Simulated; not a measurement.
# NbRu(111): where in the zone the states lie

A slab of NbRu (space group Pm3̄m) with (111) faces that both end in Nb, which leaves the slab with another make-up than the crystal, 11 atomic planes thick (a = 4.503 Å in the plane). Each panel shows, at one energy, how strongly the states near the surface fill the zone, whose edge is drawn. Calculated with the PBEsol functional (a plane-wave cutoff of 420 eV and 12 × 12 × 1 k-points). Energies count from the Fermi level.

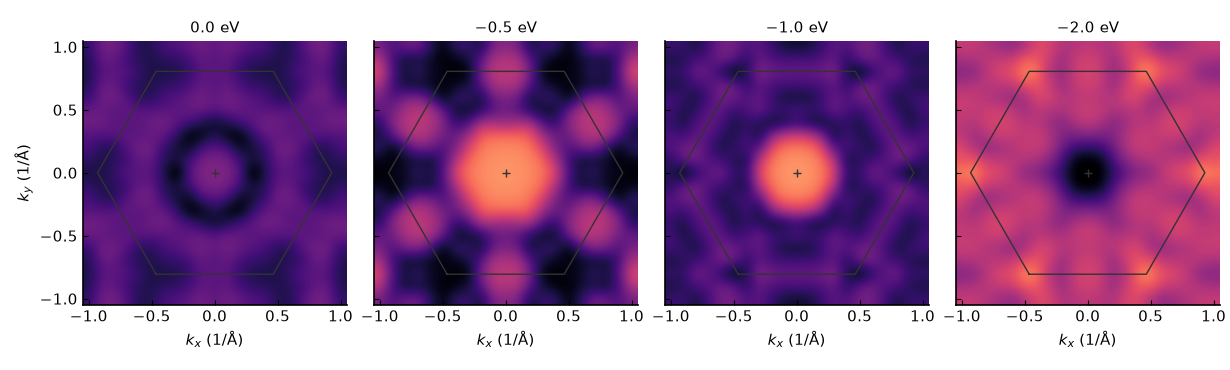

The weight is largest 0.3 1/Å from Γ for 0.0 eV, at a corner of the zone for −0.5 eV, at a corner of the zone for −1.0 eV and around Γ for −2.0 eV.

The maps come from a grid 0.10 1/Å apart, with levels 300 meV wide and colours smoothed between the points, so contours are blurred, and faint weight can be the tail of states at nearby energies. In so thin a slab bulk bands come out as separate lines too, which shift with the thickness. Dark means much weight, and each panel has its own colour scale. Whether NbRu takes this crystal structure at room conditions isn't tested here. Spin–orbit coupling is left out.

Wall times of the underlying runs (PBEsol, Nb6Ru5, 11 atoms, k-mesh 12×12×1, cutoff 420 eV), all on 4 threads of Arm Neoverse V1, shared host:

| run | wall time |
| --- | --- |
| SCF, states at listed k-points and DOS | 45 s |
| SCF and states at listed k-points | 98 s |
